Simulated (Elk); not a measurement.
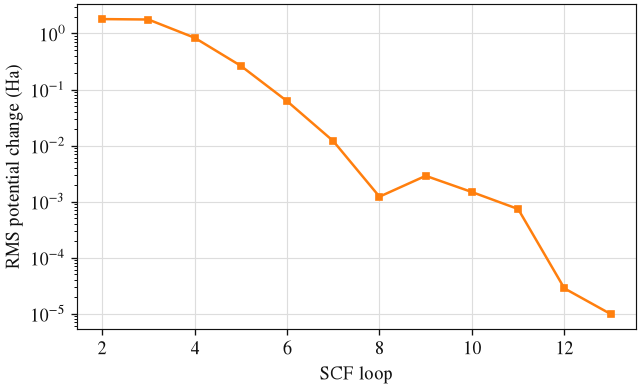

The plot shows the SCF loops of a calculation: RMS potential change. The target for the potential change is 10⁻⁶ Ha, and the program also tests an averaged energy change.

Program: Elk.

```
tasks
  0
  110
  115
  21

xctype
  20

rgkmax
  8.0

gmaxvr
  16.0

lmaxapw
  10

lmaxo
  7

lmaxi
  3

nrmtscf
  2.0

nempty
  8

epspot
  1e-06

epsengy
  1e-05

maxscl
  120

hmaxvr
  6.0

lradstp
  4

swidth
  0.002

tforce
  .true.

sppath
  './'

avec
  5.48115333812 0.05481153338 0.05481153338
  -2.69310848874 4.71941226618 0.02006241363
  0.05346035207 0.05346035207 5.34603520657

atoms
  2
  'W.in'
  1
  0.000000000000 0.000000000000 0.000000000000   0.000 0.000 0.000
  'C.in'
  1
  0.666666666700 0.333333333300 0.500000000000   0.000 0.000 0.000

ngridk
  13 13 12

plot1d
  9 40
  0.0000000000 0.0000000000 0.0000000000
  -0.0000000000 -0.5000000000 0.0000000000
  0.0000000000 -0.0000000000 0.5000000000
  0.0000000000 0.0000000000 0.0000000000
  -0.5000000000 -0.0000000000 0.0000000000
  -0.5000000000 0.5000000000 -0.5000000000
  0.0000000000 0.0000000000 0.0000000000
  -0.5000000000 0.0000000000 -0.5000000000
  -0.5000000000 0.5000000000 -0.0000000000
```

Run as:
```bash
OMP_NUM_THREADS=1 elk
```

Was self-consistency reached?

Answer. It did not finish: the time limit cut it off after 13 loops. The potential change is still falling at the last step (down to 10⁻⁵).

Read the potential change at the first and at the last step drawn.

Answer. It starts near 2 and ends near 10⁻⁵ Ha.

The Elk run behind this (2 atoms in its input) was stopped at its time limit after 26 min of wall time on one thread of Arm Neoverse N1. The host was shared with other jobs.
